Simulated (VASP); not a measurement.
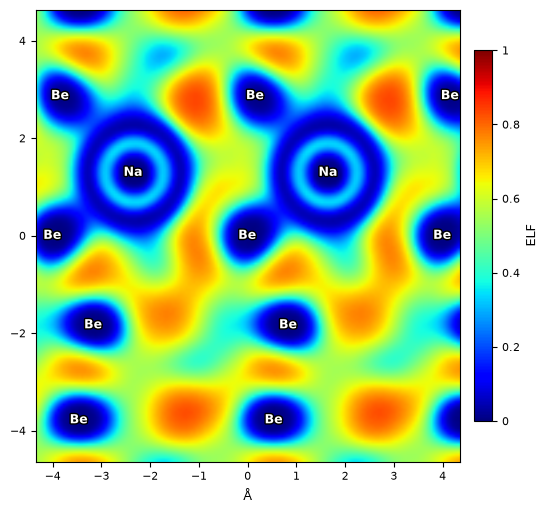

*NaBe16 (cell with a defect). Electron localisation function on the (101̄) plane of the calculation cell.*

Computed pressure about 20 GPa in this cell.

Level of theory: VASP Kohn-Sham DFT of a periodic cell, PBEsol, VASP PAW PBE potentials, recommended (VASP 6.6.1).

```yaml
crystal:
  lattice:
    - [-2.30910, -3.99948, 0.00000]
    - [3.46365, -1.99974, 0.00000]
    - [0.00000, 0.00000, 7.22540]
  atoms:
    - { symbol: Be, position: [0.55419, 0.12586, 0.17683] }
    - { symbol: Be, position: [0.49514, 0.69575, 0.34202] }
    - { symbol: Be, position: [0.49513, 0.30445, 0.65708] }
    - { symbol: Be, position: [0.55470, 0.87605, 0.82232] }
    - { symbol: Be, position: [0.18604, 0.91398, 0.14354] }
    - { symbol: Be, position: [0.24688, 0.18839, 0.39084] }
    - { symbol: Be, position: [0.24692, 0.81186, 0.60877] }
    - { symbol: Be, position: [0.18596, 0.08622, 0.85616] }
    - { symbol: Be, position: [0.95679, 0.33063, 0.17592] }
    - { symbol: Be, position: [0.98690, 0.70467, 0.36352] }
    - { symbol: Be, position: [0.98667, 0.29552, 0.63609] }
    - { symbol: Be, position: [0.95628, 0.67033, 0.82335] }
    - { symbol: Be, position: [0.78923, 0.76415, 0.07781] }
    - { symbol: Be, position: [0.73706, 0.22172, 0.41793] }
    - { symbol: Be, position: [0.73671, 0.77797, 0.58132] }
    - { symbol: Be, position: [0.78939, 0.23710, 0.92172] }
    - { symbol: Na, position: [0.35589, 0.50074, 0.99909] }
```

**What does the map show?**

The section cuts through Be and Na sites. Atoms just off the plane (Be, 0.7 Å away) can leave unmarked features too. Na–Be (2.10 Å): the ELF is about 0.05 at the midpoint (no shared electron pair shows on this line). Be–Be (1.98 Å): the ELF peaks at about 0.75 between the atoms. Be–Be (2.02 Å): the ELF peaks at about 0.70 between the atoms. Na–Be (2.18 Å): the ELF is about 0.05 at the midpoint (no shared electron pair shows on this line).

Timing: the PBEsol single point behind this (17 atoms in its input) took 62 s on one MPI rank of AMD EPYC 7R13 (Zen 3). Command: `mpirun -np 1 vasp_std > vasp.out`. The host was shared with other jobs.
